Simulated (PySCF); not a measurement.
**quartet OH at 3 levels**

Aim: a comparison of 3 runs (U-r2SCAN/aug-cc-pVTZ, U-revPBE/aug-cc-pVTZ, UTPSS/aug-cc-pVTZ) of quartet OH. The job is set up through a Python script.

The results are computed with PySCF 2.14.0.

2 further runs of the same task are left out: 2 set aside as unsound or not needed. Runs told in other sessions of the task aren't counted.

**Experimental background.**

The best established values for the free radical concern the A ²Σ⁺–X ²Π transition. Comb-referenced laser-induced fluorescence on a cold molecular beam puts the v = 0 origin of A at 971954529.2 MHz for ¹⁶OH and at 973940524.8 MHz for ¹⁶OD, the latter with errors of 0.021 and 0.062 MHz [1]. These are origins of an effective Hamiltonian written in N². The stretch is softer in A than in X, so zero-point energy lowers the origin by roughly 280 cm⁻¹ in OH and 200 cm⁻¹ in OD relative to the difference between the potential minima.

For OD, a fit to earlier term values gives 32528.873 cm⁻¹, counted from the lowest X level [2]. This is about 42 cm⁻¹ above the beam value because the zero of energy differs.

The rotational constants of A (v = 0) are 508601.5809 ± 0.0053 MHz for OH and 271124.841 ± 0.013 MHz for OD [1]. For X (v = 0), a global fit from earlier work gives 555661.4693 and 296158.6891 MHz [1], while another set based on earlier data has 18.5504 and 9.8831 cm⁻¹ [2]. The two OH values differ by about 0.016 cm⁻¹, probably through the form of the Hamiltonian. The spin-orbit constant of X in OH, also from earlier data, is −139.0746 cm⁻¹ [2].

Hyperfine constants of A (v = 0) come from fits that join the beam lines to earlier splittings. For the proton, b_F is 772.077 ± 0.026 MHz and c is 161.732 ± 0.068 MHz; for the deuteron they are 118.468 ± 0.020 and 24.863 ± 0.056 MHz, with eQq₀ = 0.277 ± 0.026 MHz [1]. The ratios of H to D, near 6.5, are those expected from the nuclear moments.

The D ²Σ⁻ state was measured by vacuum-ultraviolet Fourier-transform absorption in discharges through water vapour and helium. Counted from the lowest X level, its v = 0 and v = 1 origins are 81798.3457 ± 0.0084 and 84361.745 ± 0.033 cm⁻¹ in OH, and 81904.8700 ± 0.0092 and 83813.5024 ± 0.0059 cm⁻¹ in OD [2]. The vibrational intervals are thus 2563.40 and 1908.63 cm⁻¹. In OD, B is 8.22893 ± 0.00045 cm⁻¹ for v = 0 and 8.0568 ± 0.0059 cm⁻¹ for v = 1 [2].

Matrix values are less direct. The OH stretch lies at 3548.5 cm⁻¹ in irradiated, carbon-doped solid argon at 10 K [4]. A harmonic frequency for the free radical should be roughly 190 cm⁻¹ higher, mostly through anharmonicity, with some 20 cm⁻¹ due to the matrix. In solid neon at 7 K, OH from photolysed trace water shows sharp lines at 308 and 283 nm [3], which match the 0–0 and 1–0 bands of A–X.

The most doubtful value for structural comparison is B = 15.201 ± 0.014 cm⁻¹ for D (v = 0) in OH, a locally perturbed level fitted with higher-order terms [2]. It is about two per cent below what mass scaling from OD gives.

Sources

[1] "Precision spectra of $A\, ^2\Sigma^+,v'=0 \leftarrow X\, ^2\Pi_{3/2},v''=0,J''=3/2$ transitions in $^{16}$OH and $^{16}$OD" (2018, arXiv:1805.10194)
[2] "High-resolution one-photon absorption spectroscopy of the $D\,{}^2\Sigma^- \leftarrow X\,{}^2\Pi$ system of radical OH and OD" (2017, arXiv:1709.02509)
[3] "Can neutral and ionized PAHs be carriers of the UV extinction bump and the diffuse interstellar bands?" (2011, arXiv:1108.2972)
[4] "Laboratory experiments on the low temperature formation of carbonaceous grains in the ISM" (2017, arXiv:1710.08445)

The runs below aren't set against these values.

### Step 1. The system as given

OH has 2 atoms, charge 0, and is taken as a quartet. As SMILES of the parent species, `[OH]`. The shape is that of a GFN2-xTB optimisation. That shape belongs to the parent species and isn't relaxed for this state.

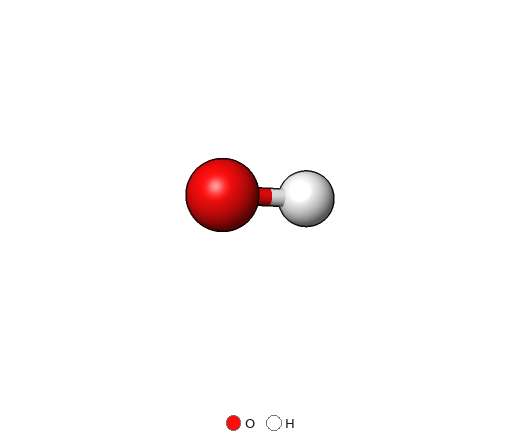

Viewed from a chosen angle; oxygen red, hydrogen white.

### Step 2. A single-point energy at U-r2SCAN/aug-cc-pVTZ (run 1)

The input, calc.py:

```python
from pyscf import gto, dft

system = gto.Mole()
system.atom = '''
O      0.411770    -0.131830     0.212430
H     -0.411770     0.131830    -0.212430
'''
system.max_memory = 1860
system.spin = 3
system.basis = 'aug-cc-pvtz'
system.verbose = 4
system.charge = 0
system.build()

mf = dft.UKS(system)
mf.xc = 'r2scan'
mf.grids.level = 5
mf.conv_tol = 1e-10
mf.kernel()
if not mf.converged:
    mf = mf.newton().run(mf.mo_coeff, mf.mo_occ)

energy = mf.e_tot
print('Final energy', energy)
```

On the command line:

```console
$ OMP_NUM_THREADS=1 python calc.py
```

The program printed:

```text
PySCF version 2.14.0

[INPUT] num. atoms = 2
[INPUT] num. electrons = 9
[INPUT] charge = 0
[INPUT] spin (= nelec alpha-beta = 2S) = 3
[INPUT] symmetry False subgroup None
[INPUT] Mole.unit = angstrom
[INPUT] Symbol           X                Y                Z      unit          X                Y                Z       unit  Magmom
[INPUT]  1 O      0.411770000000  -0.131830000000   0.212430000000 AA    0.778132526312  -0.249122595001   0.401434520641 Bohr   0.0
[INPUT]  2 H     -0.411770000000   0.131830000000  -0.212430000000 AA   -0.778132526312   0.249122595001  -0.401434520641 Bohr   0.0

nuclear repulsion = 4.39400761915188
number of shells = 22
number of NR pGTOs = 83
number of NR cGTOs = 69
basis = aug-cc-pvtz
ecp = {}

[... 37 lines left out ...]
[... the frontier-level lines of each cycle are left out ...]
[... 5 lines left out ...]
[... 5 lines left out ...]
[... 5 lines left out ...]
[... 5 lines left out ...]
[... 5 lines left out ...]

cycle= 6 E= -75.4506165595156  delta_E= -2.39e-06  |g|= 0.000272  |ddm|= 0.00365


cycle= 7 E= -75.4506166250304  delta_E= -6.55e-08  |g|= 3.99e-05  |ddm|= 0.000901


cycle= 8 E= -75.4506166262506  delta_E= -1.22e-09  |g|= 5.36e-06  |ddm|= 0.00011


cycle= 9 E= -75.4506166262767  delta_E= -2.61e-11  |g|= 7.95e-07  |ddm|= 1.75e-05


Extra cycle  E= -75.4506166262774  delta_E= -6.68e-13  |g|= 4.79e-07  |ddm|= 2.62e-06
converged SCF energy = -75.4506166262774  <S^2> = 3.754558  2S+1 = 4.0022784
Final energy -75.45061662627741
```

Wall time 11 s (1 thread of Arm Neoverse V1, shared host); peak memory 0.36 GiB.

### Step 3. The energy at U-revPBE/aug-cc-pVTZ (run 2)

The input, run.py:

```python
from pyscf import gto, dft

mol = gto.M(
    atom=[
    ('O', (0.411770, -0.131830, 0.212430)),
    ('H', (-0.411770, 0.131830, -0.212430)),
],
    verbose=3,
    basis='aug-cc-pvtz',
    spin=3,
    max_memory=1860,
    charge=0,
)

calc0 = dft.UKS(mol, xc='revpbe')
calc0.conv_tol = 1e-10
calc0.grids.level = 5
calc0.kernel()
if not calc0.converged:
    calc0 = calc0.newton().run(calc0.mo_coeff, calc0.mo_occ)

e_final = calc0.e_tot
print('E = %.10f Eh' % e_final)
```

On the command line:

```console
$ OMP_NUM_THREADS=1 python run.py
```

The program printed:

```text
WARN: HOMO -0.0296905824676301 >= LUMO -0.363338454615351

WARN: HOMO -0.155223129314782 >= LUMO -0.573109176452757

WARN: HOMO -0.108521590052247 >= LUMO -0.432184401112082

WARN: HOMO -0.0982017690582584 >= LUMO -0.4065592011733

WARN: HOMO -0.100130382241083 >= LUMO -0.408360163347557

WARN: HOMO -0.0997100541075735 >= LUMO -0.408521271039808

WARN: HOMO -0.0997819414388434 >= LUMO -0.408565542038907

WARN: HOMO -0.099773808825617 >= LUMO -0.408558930573028

WARN: HOMO -0.0997751805874536 >= LUMO -0.408560860734829

WARN: HOMO -0.0997748138553121 >= LUMO -0.408560197629852

converged SCF energy = -75.4650993905569  <S^2> = 3.7525398  2S+1 = 4.0012697
E = -75.4650993906 Eh
```

Wall time 4.5 s (1 thread of Arm Neoverse V1, shared host); peak memory 0.32 GiB.

### Step 4. A single-point energy at UTPSS/aug-cc-pVTZ (run 3)

The input, calc.py:

```python
from pyscf import gto, dft

molecule = gto.Mole()
molecule.atom = [
    ('O', (0.411770, -0.131830, 0.212430)),
    ('H', (-0.411770, 0.131830, -0.212430)),
]
molecule.verbose = 3
molecule.basis = 'aug-cc-pvtz'
molecule.spin = 3
molecule.max_memory = 1860
molecule.build()

mf = dft.UKS(molecule)
mf.xc = 'tpss'
mf.conv_tol = 1e-10
mf.grids.level = 5
mf.kernel()
if not mf.converged:
    mf = mf.newton().run(mf.mo_coeff, mf.mo_occ)

energy = mf.e_tot
print('E = %.10f Eh' % energy)
```

On the command line:

```console
$ OMP_NUM_THREADS=1 python calc.py
```

The program printed:

```text
WARN: HOMO -0.0246366237697586 >= LUMO -0.370473939909246

WARN: HOMO -0.152524494328269 >= LUMO -0.549269041534396

WARN: HOMO -0.107016764577121 >= LUMO -0.409772123481955

WARN: HOMO -0.0964206777643319 >= LUMO -0.382708257373895

WARN: HOMO -0.0986723043643529 >= LUMO -0.384947980319571

WARN: HOMO -0.0983159272857943 >= LUMO -0.385211058733462

WARN: HOMO -0.0983758317916408 >= LUMO -0.385218222190139

WARN: HOMO -0.098370106412883 >= LUMO -0.385217145103218

WARN: HOMO -0.0983716766172691 >= LUMO -0.3852185517032

WARN: HOMO -0.0983714934509514 >= LUMO -0.385218319521814

converged SCF energy = -75.4972911244774  <S^2> = 3.7533778  2S+1 = 4.0016886
E = -75.4972911245 Eh
```

It took 11 s on 1 thread of Arm Neoverse V1, shared host; peak memory 0.36 GiB.

### Step 5. Overview of the runs

```
run                 level  energy (Eh)  dipole moment (D)  HOMO energy (eV)   ⟨S²⟩  wall time
  1  U-r2SCAN/aug-cc-pVTZ   -75.450617               3.07             -2.82  3.755       11 s
  2  U-revPBE/aug-cc-pVTZ   -75.465099               2.85             -2.72  3.753      4.5 s
  3     UTPSS/aug-cc-pVTZ   -75.497291               3.00             -2.68  3.753       11 s
```

### Step 6. What came out

```
                                 quantity         value
                      run 3: total energy  -75.49729 Eh
                     run 3: dipole moment        3.00 D
run 3: HOMO energy (highest over α and β)      -2.68 eV
                              run 3: ⟨S²⟩         3.753
```

What this shows: The dipole moment (its size) runs from 2.85 D (U-revPBE/aug-cc-pVTZ) to 3.07 D (U-r2SCAN/aug-cc-pVTZ). Totals of different functionals can't be ranked against each other. All runs together took 26 s, the longest 11 s.
